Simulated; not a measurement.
## C: convergence and level of theory in optics

Settings are changed, step by step, from a base run on C.

Calculated with an electronic-structure code; DFT, PBE, plane-wave PAW, default files, scalar-relativistic, independent-particle optical response without local fields.

In doubt: masses and optical values from hybrid runs of this build are listed as unsure, which bears on optical spectra.

## Step 1: The structure

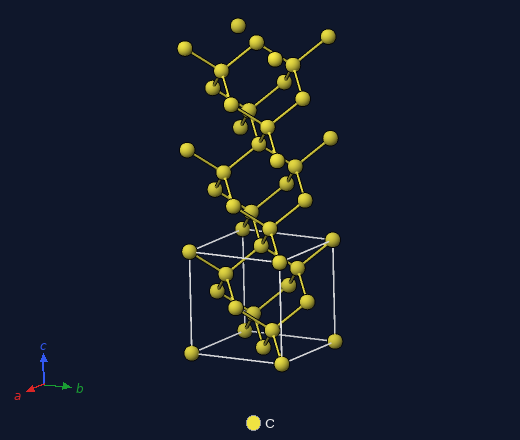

Start, viewed from a free direction; carbon yellow. 1×1×3 cells are drawn. This picture shows the conventional cell, with its axes. Bonds to atoms that aren't drawn are left out. Some periodic images of atoms are drawn too.

## Step 2: Spectrum

The spectrum is a sum over vertical transitions between filled and empty bands at the fixed density, so many empty bands are needed.

input.yaml

```yaml
crystal:
  lattice:
    - [0.0, 1.78337, 1.78337]
    - [1.78337, 0.0, 1.78337]
    - [1.78337, 1.78337, 0.0]
  atoms:
    - { symbol: C, position: [0.75, 0.75, 0.75] }
    - { symbol: C, position: [0.5, 0.5, 0.5] }
kpoints:
  mp_grid: { grid: [11, 11, 11] }
scf:
  occupations: { method: fixed }
hamiltonian:
  xc: pbe
  pseudopotentials: { kind: paw }
output:
  optics:
    e_range: [0, 20]
    de: 0.05
    sigma: 0.15
    nscf_kmesh: { grid: [12, 12, 12] }
    bands: { spectra_wanted_up_to: 20 }
```

Run with:

```console
> dft run input.yaml --threads 4 --pin off --max-ram 8192MiB --backend cpu --events-out ev --progress --plain --runs-dir out
```

Numbers of over 12 decimals in the logs are rounded to 6 here.

Log:

```text
[...]
Crystal: 2 atoms, lattice volume = 11.344 Å³
Basis set: ecut = 420 eV, 229 PW (Γ)
Bands: 8, of which v1, the nominal top of the filled ones, is band 4 counted from 1 (3 counted from 0)
[...]
Space group: Fd-3m (ITA 227), of the structure as read, at distance tolerance 2.2e-5 Å
k-points: 56 of 1331
[...]
preconditioner: auto → none  [insulator: Δε(μ)=4.144 eV  Ē_g=19.632 eV  n_scr=0 (ndim 8)  ℏωp=31.2 eV  f_vac=0.000  ε∞_Penn≈3.5]
[...]
SCF 1 converged in 7 iterations: F = -501.615474 eV  dr2 = 3.05e-13
[...]
SCF converged after 7 iterations
Free energy (F): -501.615474 eV
[...]
Fermi energy:    13.316472 eV
[...]
(head of the table of spectra)
# eps_inf(xx yy zz) = 5.957505 5.957505 5.957505
# eps_inf_bands = all
# eps_inf_summed_bands(xx yy zz) = 5.928195 5.928195 5.928195
# eps_inf_completed(xx yy zz) = 5.957505 5.957505 5.957505
# k_sum = mesh_cells
# eps2_relative_error = 0.0016
# eps_inf_relative_error = 0.0041
# f_sum_n_eff(xx yy zz) = 6.918247 6.918247 6.918247 of n_electrons = 8.000000
# f_sum_n_eff_momentum_only(xx yy zz) = 7.626175 7.626175 7.626175
# n_bands = 13
# n_bands_set_by = photon_energy
# valid_up_to_ev = 27.035356
# evaluated_top_ev = 60.800000
# all_electron_strengths = true
# band_completion = completed
# lanczos_steps = 4
# wanted_up_to_ev = 20.000000
# change_inside_cells = 0.0003 (estimated)
```

It took 1.5 s on 4 threads of Intel Xeon Platinum 8488C (Sapphire Rapids), shared host; peak memory 0.52 GiB.

This step gave:

| Property | Result |
| --- | --- |
| electronic dielectric constant ε∞, mean over x, y and z (by symmetry where fewer were run) | 5.958 |
| absorption onset, first axis (α over 10⁴ cm⁻¹, or the direct gap if that lies higher) | 5.594 eV |
| main peak of Im epsilon, first axis | 11.13 eV |
| least direct gap on the mesh | 5.594 eV |
| bands summed | 13 |
| spectra valid up to | 27.04 eV |
| program's estimate of the k-sum error in Im epsilon | 0.16 % |
| electrons in the f-sum | 6.918 |

The Im ε, any direction has structure finer than the step of the table below, so its rows give means over 1 eV, whole bins alone (the curve runs from 0 to 20 eV). Peaks (eV: height): 11.2: 31.2.

The Im ε, any direction by photon energy; means over each step:

| photon energy (eV) | Im ε, any direction |
| --- | --- |
| 4 | 0 |
| 5 | 0.00730 |
| 6 | 1.68 |
| 7 | 3.10 |
| 8 | 4.01 |
| 9 | 5.26 |
| 10 | 7.75 |
| 11 | 20.6 |
| 12 | 12.4 |
| 13 | 7.31 |
| 14 | 5.64 |
| 15 | 4.40 |
| 16 | 3.34 |
| 17 | 2.44 |
| 18 | 1.81 |
| 19 | 1.33 |

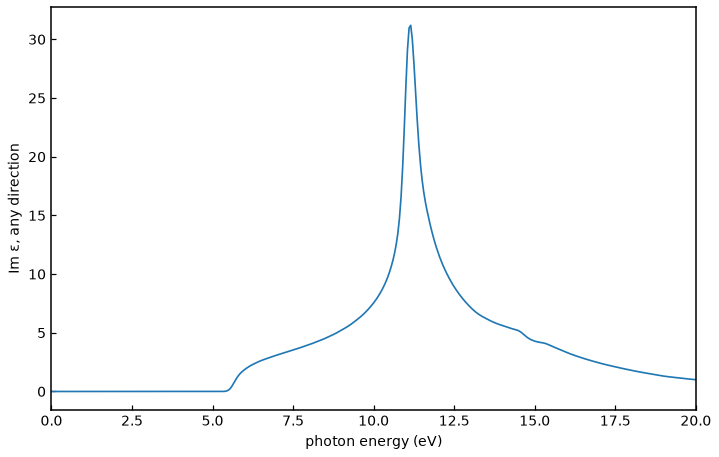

Im ε, any direction, plotted against photon energy.

## Step 3: Base functional on a coarse mesh, 11×11×11

To tell the functional's effect from that of the sum over k, the base functional is repeated as a sum at the points of a coarse mesh.

input.yaml, the sections that differ from step 2:

```yaml
kpoints:
  mp_grid: { grid: [8, 8, 8] }
scf:
  occupations: { method: fixed }
  n_extra_bands: 12
output:
  optics:
    e_range: [0, 12]
    de: 0.05
    sigma: 0.2
    nscf_kmesh: { grid: [11, 11, 11] }
    kdotp_interpolation: "off"
    bands: scf
# crystal, hamiltonian: as in step 2
```

Log:

```text
[...]
Crystal: 2 atoms, lattice volume = 11.344 Å³
Basis set: ecut = 420 eV, 229 PW (Γ)
Bands: 16, of which v1, the nominal top of the filled ones, is band 4 counted from 1 (3 counted from 0)
[...]
k-points: 29 of 512
[...]
SCF 1 converged in 8 iterations: F = -501.614618 eV  dr2 = 7.27e-13
[...]
SCF converged after 8 iterations
Free energy (F): -501.614618 eV
[...]
Fermi energy:    13.316851 eV
[...]
(head of the table of spectra)
# eps_inf(xx yy zz) = 5.946831 5.946831 5.946831
# eps_inf_bands = summed_by_request
# eps_inf_summed_bands(xx yy zz) = 5.946831 5.946831 5.946831
# k_sum = mesh_points (output.optics.kdotp_interpolation: off)
# eps_inf_relative_error = 0.0149
# f_sum_n_eff(xx yy zz) = 7.188318 7.188318 7.188318 of n_electrons = 8.000000
# f_sum_n_eff_momentum_only(xx yy zz) = 7.803387 7.803387 7.803387
# n_bands = 16
# valid_up_to_ev = 43.018984
# evaluated_top_ev = 69.650000
# all_electron_strengths = true
```

Wall time 0.53 s (4 threads); peak memory 0.37 GiB; 1.3 s of CPU time.

This step gave:

| Item | Value |
| --- | --- |
| electronic dielectric constant ε∞, mean over x, y and z (by symmetry where fewer were run) | 5.947 |
| bands summed | 16 |
| spectra valid up to | 43.02 eV |
| electrons in the f-sum | 7.188 |

The sum runs over mesh points 0.28 Å⁻¹ apart with no interpolation, so peaks are partly noise of the mesh and static values carry its error.

The runs together. Im ε against photon energy; read off at these points:

| photon energy (eV) | base run | base functional on a coarse mesh, 11×11×11 |
| --- | --- | --- |
| 5.0 | 0 | 1.8e-4 |
| 6.0 | 1.88 | 0.0584 |
| 7.0 | 3.11 | 0.968 |
| 8.0 | 3.99 | 3.88 |
| 9.0 | 5.22 | 4.14 |
| 10.0 | 7.55 | 7.45 |
| 11.0 | 26.0 | 33.8 |
| 11.2 | 30.0 | 25.5 |
| 12.0 | 11.8 | 7.40 |
| 13.0 | 7.19 | - |
| 14.0 | 5.62 | - |
| 15.0 | 4.29 | - |
| 16.0 | 3.32 | - |
| 17.0 | 2.43 | - |
| 18.0 | 1.80 | - |
| 19.0 | 1.31 | - |
| 20.0 | 1.00 | - |

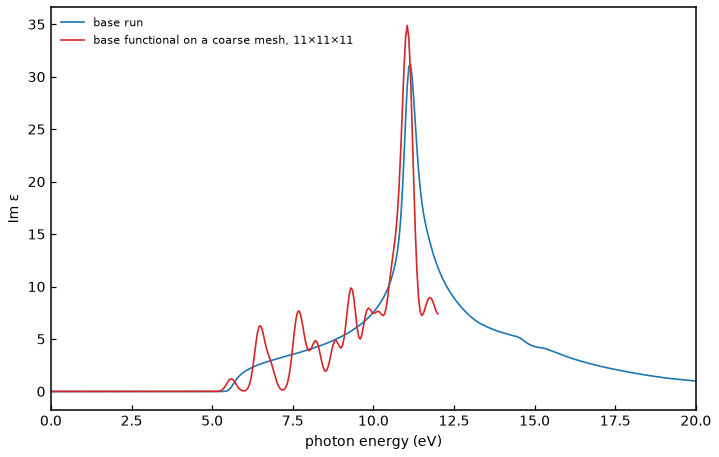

Im ε against photon energy.

ε∞ hardly moves (5.958 to 5.947) and the least direct gap stays at 5.59 eV, in 36 % of the base run's time. The lines are 0.2 eV wide here and 0.15 eV there, which moves peaks by itself. This run lacks the estimate for the higher bands; the summed bands alone gave 5.93 in the other.

## Step 4: Hybrid HSE06

With a share of exact exchange the empty bands move up; the electron-hole attraction is still left out at this level.

This step: DFT, HSE06, plane-wave PAW, default files, scalar-relativistic, independent-particle optical response without local fields.

Edit input.yaml of step 3 so:

```diff
@@ -14,3 +14,3 @@
 hamiltonian:
-  xc: pbe
+  xc: hse06
   pseudopotentials: { kind: paw }
@@ -22,3 +22,2 @@
     nscf_kmesh: { grid: [11, 11, 11] }
-    kdotp_interpolation: "off"
     bands: scf
```

Log:

```text
[...]
Crystal: 2 atoms, lattice volume = 11.344 Å³
Basis set: ecut = 420 eV, 229 PW (Γ)
Bands: 16, of which v1, the nominal top of the filled ones, is band 4 counted from 1 (3 counted from 0)
[...]
k-points: 29 of 512
[...]
SCF 3 converged in 6 iterations: F = -501.762052 eV  dr2 = 6.27e-13
[...]
SCF 4 converged in 2 iterations: F = -501.762052 eV  dr2 = 9.28e-12
[...]
Free energy (F): -501.762052 eV
[...]
Fermi energy:    12.697034 eV
[...]
(head of the table of spectra)
# eps_inf(xx yy zz) = 5.142024 5.142024 5.142024
# eps_inf_bands = summed_by_request
# eps_inf_summed_bands(xx yy zz) = 5.142024 5.142024 5.142024
# k_sum = mesh_points (a hybrid's exchange is known at the k-points alone)
# f_sum_n_eff(xx yy zz) = 8.018644 8.018644 8.018644 of n_electrons = 8.000000
# f_sum_n_eff_momentum_only(xx yy zz) = 6.990190 6.990190 6.990190
# n_bands = 16
# valid_up_to_ev = 27.388589
# evaluated_top_ev = 74.400000
# all_electron_strengths = true
```

The job ended after 2.9 min (4 threads; peak memory 0.65 GiB; 11 min of CPU time).

This step gave:

- electronic dielectric constant ε∞, mean over x, y and z (by symmetry where fewer were run): 5.142
- least direct gap on the mesh: 6.977 eV
- spectra valid up to: 27.39 eV
- electrons in the f-sum: 8.019

The sum runs over mesh points 0.28 Å⁻¹ apart with no interpolation, so peaks are partly noise of the mesh and static values carry its error.

The Im ε has structure finer than the step of the table below, so its rows give means over 0.5 eV, whole bins alone (the curve runs from 0 to 12 eV). Peaks (eV: height): yardstick 6.50: 6.27, 7.70: 7.68, 9.30: 9.87, 11.05: 34.9; hybrid HSE06 7.90: 5.19, 9.20: 6.99, 9.80: 4.70, 10.40: 4.25, 10.95: 9.11, 11.80: 7.62.

The runs together. Im ε against photon energy; means over each step:

| photon energy (eV) | yardstick | hybrid HSE06 |
| --- | --- | --- |
| 4.5 | 0 | 0 |
| 5.0 | 0.00690 | 0 |
| 5.5 | 0.733 | 0 |
| 6.0 | 0.442 | 0 |
| 6.5 | 4.80 | 0.0407 |
| 7.0 | 1.31 | 0.666 |
| 7.5 | 4.20 | 0.701 |
| 8.0 | 4.84 | 4.20 |
| 8.5 | 3.06 | 0.880 |
| 9.0 | 5.36 | 3.72 |
| 9.5 | 7.19 | 3.94 |
| 10.0 | 7.61 | 3.19 |
| 10.5 | 10.8 | 3.69 |
| 11.0 | 27.8 | 6.95 |
| 11.5 | 9.78 | 6.23 |

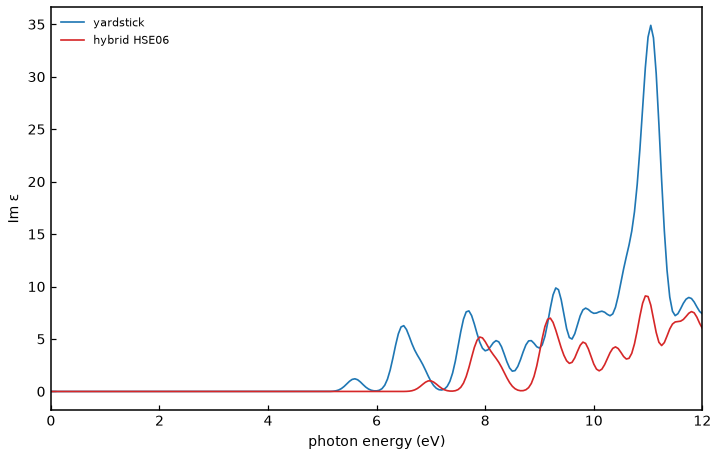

Im ε, plotted against photon energy.

Against “base functional on a coarse mesh, 11×11×11”: ε∞ goes from 5.95 to 5.14 and the least direct gap goes from 5.59 to 6.98 eV, at 324 times that run's time.

## Step 5: Functional LDA

Another local or semilocal functional on the same cell shows how much of the result is the choice of functional.

This step: DFT, LDA, plane-wave PAW, default files, scalar-relativistic, independent-particle optical response without local fields.

input.yaml

```yaml
crystal:
  lattice:
    - [0.0, 1.78337, 1.78337]
    - [1.78337, 0.0, 1.78337]
    - [1.78337, 1.78337, 0.0]
  atoms:
    - { symbol: C, position: [0.75, 0.75, 0.75] }
    - { symbol: C, position: [0.5, 0.5, 0.5] }
kpoints:
  mp_grid: { grid: [11, 11, 11] }
scf:
  occupations: { method: fixed }
hamiltonian:
  xc: lda
  pseudopotentials: { kind: paw }
output:
  optics:
    e_range: [0, 20]
    de: 0.05
    sigma: 0.15
    nscf_kmesh: { grid: [12, 12, 12] }
    bands: { spectra_wanted_up_to: 20 }
```

Log:

```text
[...]
Crystal: 2 atoms, lattice volume = 11.344 Å³
Basis set: ecut = 420 eV, 229 PW (Γ)
Bands: 8, of which v1, the nominal top of the filled ones, is band 4 counted from 1 (3 counted from 0)
[...]
k-points: 56 of 1331
[...]
SCF 1 converged in 6 iterations: F = -485.971363 eV  dr2 = 5.50e-12
[...]
SCF converged after 6 iterations
Free energy (F): -485.971363 eV
[...]
Fermi energy:    13.062110 eV
[...]
(head of the table of spectra)
# eps_inf(xx yy zz) = 5.987984 5.987984 5.987984
# eps_inf_bands = all
# eps_inf_summed_bands(xx yy zz) = 5.958061 5.958061 5.958061
# eps_inf_completed(xx yy zz) = 5.987984 5.987984 5.987984
# k_sum = mesh_cells
# eps2_relative_error = 0.0015
# eps_inf_relative_error = 0.0042
# f_sum_n_eff(xx yy zz) = 6.905997 6.905997 6.905997 of n_electrons = 8.000000
# f_sum_n_eff_momentum_only(xx yy zz) = 7.616192 7.616192 7.616192
# n_bands = 13
# n_bands_set_by = photon_energy
# valid_up_to_ev = 26.799735
# evaluated_top_ev = 60.600000
# all_electron_strengths = true
# band_completion = completed
# lanczos_steps = 4
# wanted_up_to_ev = 20.000000
# change_inside_cells = 0.0003 (estimated)
```

It took 1.6 s on 4 threads; peak memory 0.54 GiB; 5 s of CPU time.

Numbers from this step:

- electronic dielectric constant ε∞, mean over x, y and z (by symmetry where fewer were run): 5.988
- absorption onset, first axis (α over 10⁴ cm⁻¹, or the direct gap if that lies higher): 5.539 eV
- main peak of Im epsilon, first axis: 11.06 eV
- least direct gap on the mesh: 5.539 eV
- bands summed: 13
- spectra valid up to: 26.80 eV
- program's estimate of the k-sum error in Im epsilon: 0.15 %
- electrons in the f-sum: 6.906

The Im ε has structure finer than the step of the table below, so its rows give means over 1 eV, whole bins alone (the curve runs from 0 to 20 eV). Peaks (eV: height): base run 11.2: 31.2; functional LDA 11.1: 31.5.

The runs together. Table of Im ε by photon energy; means over each step:

| photon energy (eV) | base run | functional LDA |
| --- | --- | --- |
| 4 | 0 | 0 |
| 5 | 0.00730 | 0.0185 |
| 6 | 1.68 | 1.83 |
| 7 | 3.10 | 3.16 |
| 8 | 4.01 | 4.05 |
| 9 | 5.26 | 5.31 |
| 10 | 7.75 | 7.93 |
| 11 | 20.6 | 21.0 |
| 12 | 12.4 | 11.8 |
| 13 | 7.31 | 7.22 |
| 14 | 5.64 | 5.57 |
| 15 | 4.40 | 4.36 |
| 16 | 3.34 | 3.34 |
| 17 | 2.44 | 2.44 |
| 18 | 1.81 | 1.79 |
| 19 | 1.33 | 1.31 |

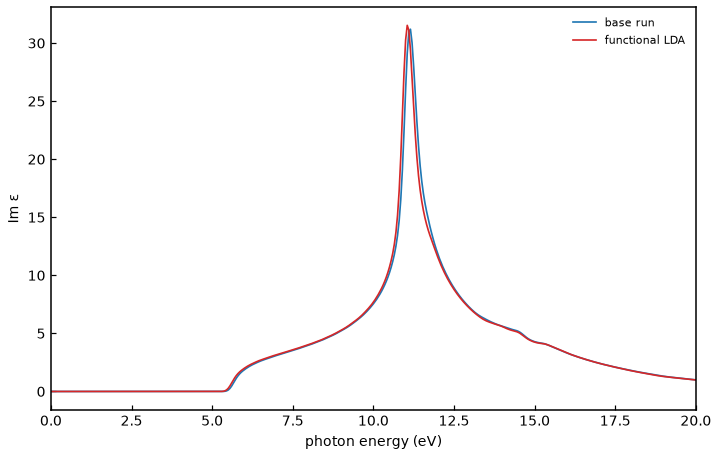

Im ε against photon energy.

ε∞ goes from 5.96 to 5.99, the least direct gap goes from 5.59 to 5.54 eV, the onset goes from 5.59 to 5.54 eV and the main peak stays at 11.1 eV, at about the same cost.

## Step 6: Functional r2SCAN

r2SCAN is a meta-GGA; through the kinetic-energy density it tends to open gaps somewhat over a GGA.

This step: DFT, r2SCAN, plane-wave PAW, default files, scalar-relativistic, independent-particle optical response without local fields.

Edit input.yaml of step 5 so:

```diff
@@ -13,3 +13,3 @@
 hamiltonian:
-  xc: lda
+  xc: r2scan
   pseudopotentials: { kind: paw }
```

Log:

```text
[...]
Crystal: 2 atoms, lattice volume = 11.344 Å³
Basis set: ecut = 500 eV, 283 PW (Γ), exchange–correlation on 80×80×80 points (64 copies of the dense FFT grid, shifted against one another)
Bands: 8, of which v1, the nominal top of the filled ones, is band 4 counted from 1 (3 counted from 0)
[...]
k-points: 56 of 1331
[...]
SCF 1 converged in 7 iterations: F = -503.111044 eV  dr2 = 8.07e-12
[...]
SCF converged after 7 iterations
Free energy (F): -503.111044 eV
[...]
Fermi energy:    13.288436 eV
[...]
(head of the table of spectra)
# eps_inf(xx yy zz) = 5.718222 5.718222 5.718222
# eps_inf_bands = all
# eps_inf_summed_bands(xx yy zz) = 5.690607 5.690607 5.690607
# eps_inf_completed(xx yy zz) = 5.718222 5.718222 5.718222
# k_sum = mesh_cells
# eps2_relative_error = 0.0016
# eps_inf_relative_error = 0.0043
# f_sum_n_eff(xx yy zz) = 7.248810 7.248810 7.248810 of n_electrons = 8.000000
# f_sum_n_eff_momentum_only(xx yy zz) = 7.300527 7.300527 7.300527
# n_bands = 13
# n_bands_set_by = photon_energy
# valid_up_to_ev = 28.356500
# evaluated_top_ev = 63.550000
# all_electron_strengths = true
# band_completion = completed
# lanczos_steps = 4
# wanted_up_to_ev = 20.000000
# change_inside_cells = 0.0002 (estimated)
```

The job ended after 1.9 s (4 threads; peak memory 0.57 GiB; 6.4 s of CPU time).

This step gave:

```
electronic dielectric constant ε∞, mean over x, y and z (by symmetry where fewer were run) : 5.718
absorption onset, first axis (α over 10⁴ cm⁻¹, or the direct gap if that lies higher)      : 5.880 eV
main peak of Im epsilon, first axis                                                        : 11.73 eV
least direct gap on the mesh                                                               : 5.880 eV
spectra valid up to                                                                        : 28.36 eV
program's estimate of the k-sum error in Im epsilon                                        : 0.16 %
electrons in the f-sum                                                                     : 7.249
```

[end of part 1 of 2]

[Logs are printed without paths, hosts, clocks, repeated set-up lines and the standing remarks that a program may print on its own settings, such as how far it seeks lower states.]

[Hosts, paths, dates, database ids (printed as entryN), source tags and the programs' standing remarks are cut or masked in the printed files.]
